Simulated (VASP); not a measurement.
# Density of states of MgO

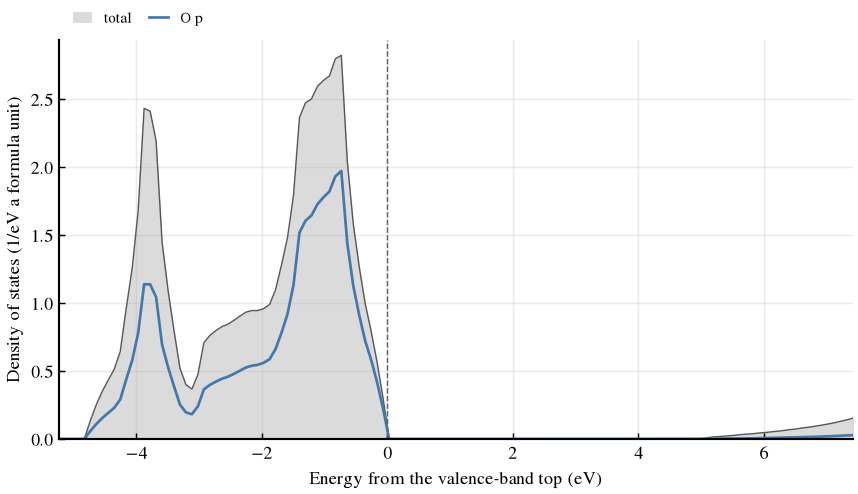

Periclase (MgO) (space group Fm3̄m, No. 225), with a = 4.172 Å. A PBEsol-D3(BJ) calculation by VASP (16 × 16 × 16 k-points). The cell was relaxed with PBEsol-D3(BJ). Zero is the top of the valence band.

On the mesh of the run the filled and the empty states are 4.92 eV apart. From about −4.7 eV up to zero the filled states follow one another without a break and hold 6 electrons a formula unit; taken together they are mostly O p (about 60 %). The run's other 2 electrons a formula unit lie deeper. PBEsol as a rule gives too small a gap, so the measured one is probably larger. Just above the gap the states are so sparse that the curve seems empty up to about 5.4 eV. Shares are parts of the total, and like the curves by orbital they count only what lies inside spheres round the atoms.

Run time: 38 s on 2 MPI ranks of AMD EPYC 7R43 (Zen 3), shared host (VASP, SCF and DOS, PBEsol+D3(BJ), MgO, 2 atoms, k-mesh 16×16×16, cutoff 520 eV).
